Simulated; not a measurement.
# TiO: starts and ends of a spin-polarised SCF, part 2 of 2

Wanted: the lowest electronic state of TiO in this cell. One SCF may end in a higher state, so several starts are tried. System: TiO, the coordinates of a database entry, unrelaxed (space group P-6m2, primitive cell doubled); the cell holds 4 atoms. Source: COD entry 2002690.

DFT LDA, PAW, plane waves, scalar-relativistic. The steps go on from the part before.

## 6. Parallel moments scaled by 0.1, plain SCF

Input file input.yaml:

```yaml
crystal:
  lattice:
    - [-1.51549935, -2.62492187, 0.0]
    - [-4.54649805, 2.62492187, 0.0]
    - [0.0, 0.0, -3.2377]
  atoms:
    - { symbol: Ti, position: [0.0, 0.33333333, 0.0], spin: 0.1 }
    - { symbol: Ti, position: [0.5, 0.83333333, 0.0], spin: 0.1 }
    - { symbol: O, position: [0.0, 0.0, 0.5] }
    - { symbol: O, position: [0.5, 0.5, 0.5] }
magnetization:
  spin_polarized: true
hamiltonian:
  xc: lda
  pseudopotentials: { kind: paw }
basis:
  ecutwfc: 420
kpoints:
  mp_grid: { grid: [6, 4, 6] }
scf:
  occupations: { method: fermi_dirac, width: 0.02 }
  lower_state_search: "off"
output:
  forces: true
  stress: true
```

Standard output, shortened:

```text
[... 22 lines as in an earlier run ...]
Starting moments: Σ|m| = 0.2 μB on 2 of 4 sites
[... 2 lines as in an earlier run ...]
SCF iter   1: F=—  HF=-6016.426068 eV  |F-HF|=—  |Δ(HF+E_count)|=         —  Δρ=9.03e-2 (↑8.80e-2 ↓9.03e-2)  dr2=1.83e1  dr2_m=8.23e-3  M=0.030 μB ∫|m|=0.074 μB  β_m=0.30  ethr=3.10e-3  ⟨swp⟩=4.6  Hψ=7890  notcnv=0
[...]
[... 1 line as in an earlier run ...]
[...]
spin-set hold released at iteration 6 (site moments contracting): the magnetisation degrees of freedom join the quasi-Newton model from the next iteration; the mixer history was flushed
[...]
SCF iter  14: F=-6013.913339 eV  HF=-6013.913339 eV  |F-HF|=7.28e-12  |Δ(HF+E_count)|=  1.12e-10  Δρ=9.88e-8 (↑9.88e-8 ↓9.55e-8)  dr2=1.12e-11  dr2_m=2.39e-12  M=-0.000 μB ∫|m|=0.000 μB  ethr=1.00e-12  ⟨swp⟩=1.0  Hψ=5583  notcnv=0
WARN: the starting moments were not kept: the SCF closed with an absolute magnetisation of 1.5e-6 μB, where they sum to 0.2 μB in size (2 sites). That is at most 0.1 of that sum. Measured as dr2_m measures the in/out step, that magnetisation stands 4.7e-13 eV from none, at or under the [...]
SCF converged after 14 iterations
Magnetization: -0.0000 μB (18.0000 up, 18.0000 down)
Absolute magnetization: 0.0000 μB (∫|ρ↑−ρ↓|, with the PAW one-centre terms)
Spin contamination: 0.0000 ħ² per cell (⟨S²⟩ above its minimum at these occupations)
Per-site moments (μB) at R_I (Å): [(-4.709182660482686e-8, 0.983359940134973), (-4.709182647866665e-8, 0.9833599401349732), (-2.674570551928538e-7, 0.983359940134973), (-2.674570550095552e-7, 0.9833599401349732)]
Free energy (F): -6013.913339 eV
[...]
E sigma→0 (E₀):  -6013.913034 eV
Entropy (-TS):   -0.000609 eV (-0.152 meV/atom)
Fermi energy:    11.516007 eV
[... 27 lines left out: energy terms, forces, stress ...]
```

It took 7.6 s on 2 threads of an x86-64 CPU, shared host; peak memory 0.46 GiB.

This is the state of step 2 again (non-magnetic), after 14 iterations.

## 7. Moments +- scaled by 0.4, plain SCF

Changes to input.yaml since step 6:

```diff
@@ -6,4 +6,4 @@
   atoms:
-    - { symbol: Ti, position: [0.0, 0.33333333, 0.0], spin: 0.1 }
-    - { symbol: Ti, position: [0.5, 0.83333333, 0.0], spin: 0.1 }
+    - { symbol: Ti, position: [0.0, 0.33333333, 0.0], spin: 0.4 }
+    - { symbol: Ti, position: [0.5, 0.83333333, 0.0], spin: -0.4 }
     - { symbol: O, position: [0.0, 0.0, 0.5] }
```

Standard output, shortened:

```text
[... 22 lines as in an earlier run ...]
Starting moments: Σ|m| = 0.8 μB on 2 of 4 sites
Starting magnetic order: antiferromagnet; a translation exchanges its spin sublattices: spin-degenerate at every k-point
[... 3 lines as in an earlier run ...]
SCF iter   1: F=—  HF=-6016.399099 eV  |F-HF|=—  |Δ(HF+E_count)|=         —  Δρ=8.98e-2 (↑8.98e-2 ↓8.98e-2)  dr2=1.84e1  dr2_m=5.48e-2  M=0.000 μB ∫|m|=0.492 μB  β_m=0.30  ethr=3.10e-3  ⟨swp⟩=4.7  Hψ=3970  notcnv=0
[...]
[... 1 line as in an earlier run ...]
[...]
spin-set hold released at iteration 7 (site moments contracting): the magnetisation degrees of freedom join the quasi-Newton model from the next iteration; the mixer history was flushed
[...]
SCF iter  15: F=-6013.913339 eV  HF=-6013.913339 eV  |F-HF|=1.82e-10  |Δ(HF+E_count)|=   1.13e-9  Δρ=4.18e-7 (↑4.18e-7 ↓4.18e-7)  dr2=3.38e-10  dr2_m=9.59e-12  M=0.000 μB ∫|m|=0.000 μB  ethr=1.27e-11  ⟨swp⟩=1.0  Hψ=3298  notcnv=0
WARN: the starting moments were not kept: the SCF closed with an absolute magnetisation of 3.3e-6 μB, where they sum to 0.8 μB in size (2 sites). That is at most 0.1 of that sum. Measured as dr2_m measures the in/out step, that magnetisation stands 2.0e-12 eV from none, at or under the [...]
SCF converged after 15 iterations
Magnetization: 0.0000 μB (18.0000 up, 18.0000 down)
Absolute magnetization: 0.0000 μB (∫|ρ↑−ρ↓|, with the PAW one-centre terms)
Spin contamination: 0.0000 ħ² per cell (⟨S²⟩ above its minimum at these occupations)
Per-site moments (μB) at R_I (Å): [(-4.817757173067854e-7, 0.983359940134973), (4.817757173067857e-7, 0.9833599401349732), (-4.4673037291148183e-7, 0.983359940134973), (4.467303729114818e-7, 0.9833599401349732)]
Free energy (F): -6013.913339 eV
[...]
E sigma→0 (E₀):  -6013.913034 eV
Entropy (-TS):   -0.000609 eV (-0.152 meV/atom)
Fermi energy:    11.516008 eV
[... 27 lines left out: energy terms, forces, stress ...]
```

Wall time 4.5 s (2 threads of an x86-64 CPU, shared host); peak memory 0.45 GiB.

This is the state of step 2 again (non-magnetic), after 15 iterations.

## 8. A moment on one site alone, plain SCF

Changes to input.yaml since step 7:

```diff
@@ -6,4 +6,4 @@
   atoms:
-    - { symbol: Ti, position: [0.0, 0.33333333, 0.0], spin: 0.4 }
-    - { symbol: Ti, position: [0.5, 0.83333333, 0.0], spin: -0.4 }
+    - { symbol: Ti, position: [0.0, 0.33333333, 0.0] }
+    - { symbol: Ti, position: [0.5, 0.83333333, 0.0], spin: 1.0 }
     - { symbol: O, position: [0.0, 0.0, 0.5] }
```

Standard output, shortened:

```text
[... 12 lines as in an earlier run ...]
Magnetic group: BNS 25.57 (UNI 155), of the structure as read, at distance tolerance 3.7e-5 Å
[... 9 lines as in an earlier run ...]
Starting moments: Σ|m| = 1 μB on 1 of 4 sites
[... 2 lines as in an earlier run ...]
SCF iter   1: F=—  HF=-6016.296769 eV  |F-HF|=—  |Δ(HF+E_count)|=         —  Δρ=9.91e-2 (↑8.65e-2 ↓9.91e-2)  dr2=1.84e1  dr2_m=3.30e-1  M=0.066 μB ∫|m|=0.684 μB  β_m=0.30  ethr=3.10e-3  ⟨swp⟩=4.7  Hψ=7990  notcnv=0
[...]
[... 1 line as in an earlier run ...]
[...]
spin-set hold released at iteration 6 (site moments contracting): the magnetisation degrees of freedom join the quasi-Newton model from the next iteration; the mixer history was flushed
[...]
SCF iter  22: F=-6013.913339 eV  HF=-6013.913339 eV  |F-HF|=1.91e-11  |Δ(HF+E_count)|=  4.09e-11  Δρ=1.62e-7 (↑1.55e-7 ↓1.62e-7)  dr2=2.64e-11  dr2_m=8.86e-12  M=-0.000 μB ∫|m|=0.000 μB  ethr=1.25e-12  ⟨swp⟩=1.0  Hψ=5482  notcnv=0
WARN: the starting moments were not kept: the SCF closed with an absolute magnetisation of 6.1e-6 μB, where they sum to 1 μB in size (1 site). That is at most 0.1 of that sum. Measured as dr2_m measures the in/out step, that magnetisation stands 9.2e-12 eV from none, at or under the [...]
SCF converged after 22 iterations
Magnetization: -0.0000 μB (18.0000 up, 18.0000 down)
Absolute magnetization: 0.0000 μB (∫|ρ↑−ρ↓|, with the PAW one-centre terms)
Spin contamination: 0.0000 ħ² per cell (⟨S²⟩ above its minimum at these occupations)
Per-site moments (μB) at R_I (Å): [(1.9118820577792317e-6, 0.983359940134973), (-2.341544134279525e-6, 0.9833599401349732), (4.834207479418561e-7, 0.983359940134973), (2.1644788720383233e-7, 0.9833599401349732)]
Free energy (F): -6013.913339 eV
[...]
E sigma→0 (E₀):  -6013.913034 eV
Entropy (-TS):   -0.000609 eV (-0.152 meV/atom)
Fermi energy:    11.516005 eV
[... 27 lines left out: energy terms, forces, stress ...]
```

It took 11 s on 2 threads of an x86-64 CPU, shared host; peak memory 0.47 GiB.

Nothing new: the 22 iterations lead to the state found in step 2 (non-magnetic).

## 9. Parallel moments, spin not held back in the first iterations, no switch to direct minimisation

Changes to input.yaml since step 8:

```diff
@@ -6,3 +6,3 @@
   atoms:
-    - { symbol: Ti, position: [0.0, 0.33333333, 0.0] }
+    - { symbol: Ti, position: [0.0, 0.33333333, 0.0], spin: 1.0 }
     - { symbol: Ti, position: [0.5, 0.83333333, 0.0], spin: 1.0 }
@@ -22,2 +22,4 @@
   lower_state_search: "off"
+  algorithm: density_mixing
+  mixing: { spin_hold: "off" }
 output:
```

Standard output, shortened:

```text
[... 22 lines as in an earlier run ...]
Starting moments: Σ|m| = 2 μB on 2 of 4 sites
[... 2 lines as in an earlier run ...]
SCF iter   1: F=—  HF=-6016.089665 eV  |F-HF|=—  |Δ(HF+E_count)|=         —  Δρ=1.10e-1 (↑8.76e-2 ↓1.10e-1)  dr2=1.85e1  dr2_m=8.96e-1  M=0.229 μB ∫|m|=0.664 μB  β_m=0.30  ethr=3.10e-3  ⟨swp⟩=4.6  Hψ=7881  notcnv=0
[...]
[... 1 line as in an earlier run ...]
[...]
SCF iter  12: F=-6013.913339 eV  HF=-6013.913339 eV  |F-HF|=3.37e-11  |Δ(HF+E_count)|=  3.23e-10  Δρ=3.33e-7 (↑3.33e-7 ↓2.89e-7)  dr2=1.28e-10  dr2_m=9.60e-12  M=0.000 μB ∫|m|=0.000 μB  ethr=8.39e-12  ⟨swp⟩=1.0  Hψ=5301  notcnv=0
WARN: the starting moments were not kept: the SCF closed with an absolute magnetisation of 3.2e-6 μB, where they sum to 2 μB in size (2 sites). That is at most 0.1 of that sum. Measured as dr2_m measures the in/out step, that magnetisation stands 2.7e-12 eV from none, at or under the [...]
SCF converged after 12 iterations
Magnetization: 0.0000 μB (18.0000 up, 18.0000 down)
Absolute magnetization: 0.0000 μB (∫|ρ↑−ρ↓|, with the PAW one-centre terms)
Spin contamination: 0.0000 ħ² per cell (⟨S²⟩ above its minimum at these occupations)
Per-site moments (μB) at R_I (Å): [(4.841128222468188e-7, 0.983359940134973), (4.8411282220855e-7, 0.9833599401349732), (-6.694366669818085e-7, 0.983359940134973), (-6.694366669028769e-7, 0.9833599401349732)]
Free energy (F): -6013.913339 eV
[...]
E sigma→0 (E₀):  -6013.913034 eV
Entropy (-TS):   -0.000609 eV (-0.152 meV/atom)
Fermi energy:    11.516006 eV
[... 27 lines left out: energy terms, forces, stress ...]
```

Run time: 6.7 s. Hardware: 2 threads of an x86-64 CPU, shared host; peak memory 0.45 GiB.

This is the state of step 2 again (non-magnetic), after 12 iterations.

## 10. All ends together

```tsv
step	iterations	state	moments of Ti1 Ti2 (μB)	total (μB)	gap (eV)	pressure (GPa)	above lowest (meV/atom)
2	14	1	0.00 0.00	0.00	none	-45.1	0.0
3	17	1	0.00 0.00	0.00	none	-45.1	0.0
4	7	1	0.00 0.00	0.00	none	-45.1	0.0
5	13	1	0.00 0.00	0.00	none	-45.1	0.0
6	14	1	0.00 0.00	0.00	none	-45.1	0.0
7	15	1	0.00 0.00	0.00	none	-45.1	0.0
8	22	1	0.00 0.00	0.00	none	-45.1	0.0
9	12	1	0.00 0.00	0.00	none	-45.1	0.0
```

States are numbered from the lowest. Starts by step: 2 parallel moments, plain SCF; 3 opposed moments +-, plain SCF; 4 no spin polarisation; 5 spin on, no moments given (the program may seed its own), plain SCF; 6 parallel moments scaled by 0.1, plain SCF; 7 moments +- scaled by 0.4, plain SCF; 8 a moment on one site alone, plain SCF; 9 parallel moments, spin not held back in the first iterations, no switch to direct minimisation.

The 8 runs of this session took 52 s in all, from 1.8 s to 11 s each.

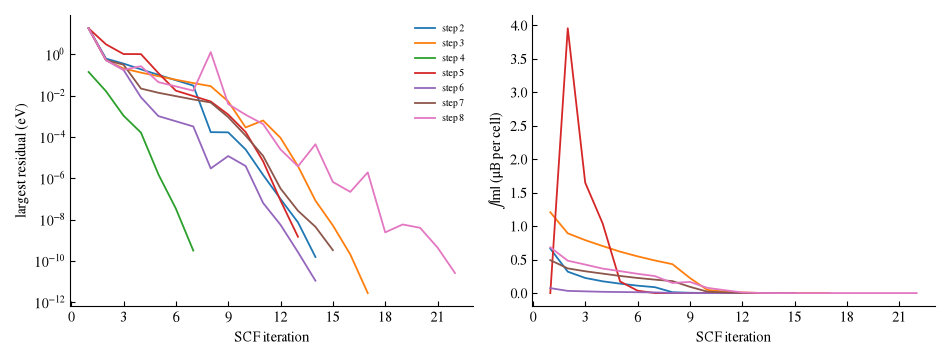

Residual and absolute moment along the iterations (7 of the 8 runs).

## 11. Summary of results

The summary covers parts 1 to 2.

| quantity | value |
| --- | --- |
| distinct states | 1 from 8 converged runs |
| lowest state from plain starts | non-magnetic |
| total moment | 0.00 μB per cell |
| gap on the k-mesh | none |
| pressure | -45.1 GPa |
| largest force | 0.000 eV/Å |

**Reading.** 8 runs converged, all to one state. Spin polarisation gains nothing here: every starting moment dies out. These are lowest states among those tried, not proven ground states. Forces or pressure are large in this cell, so the entry is far from the computed equilibrium and may be faulty or of a sample under other conditions. The lowest state has no gap; with open d or f shells and no U, that may be the functional's doing and not the compound's.
